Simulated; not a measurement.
# Infrared spectrum of MgO from first principles

MgO in the hexagonal space group P6₃mc, a = 3.303 Å and c = 5.020 Å. The modes were computed with PBEsol by linear response (a plane-wave cutoff of 420 eV and 9 × 9 × 6 k-points), at the computed lattice constants. Each line is drawn with a width of 10 cm⁻¹, chosen for the plot; the lines are those of transverse modes, and the longitudinal ones of polar modes lie higher.

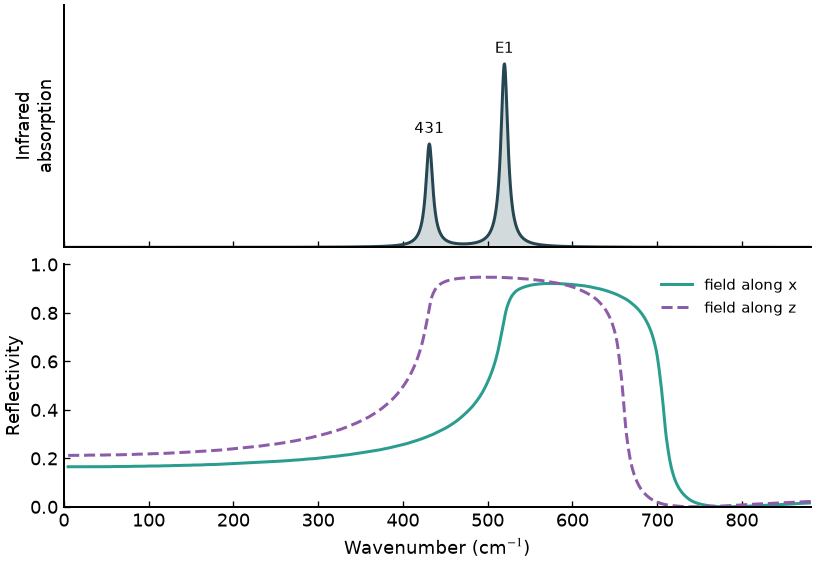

Of the 12 modes at the zone centre three are acoustic. The other 9 lie at six frequencies. The strongest infrared line is the E1 one at 519.8 cm⁻¹. With the field along x more than 80 % of the light is reflected from about 520 to 680 cm⁻¹: the reststrahlen band. The reflectivity treats each mode as an oscillator whose damping is assumed to be 2 % of its frequency. Away from the zone centre this structure has imaginary frequencies with PBEsol, so it isn't stable at this level.

```
frequency (cm⁻¹)  modes  infrared (strongest = 100)
           190.8      2                           0
           430.0      1                           0
           431.2      1                          56
           516.9      2                           0
           517.1      1                           0
           519.8      2                         100
```

This is not the usual form of MgO, which has the space group Fm3̄m.

The run (DFPT phonons, PBEsol, MgO, 4 atoms, k-mesh 9×9×6, cutoff 420 eV) took 42 s on 4 threads of Arm Neoverse V1, shared host.
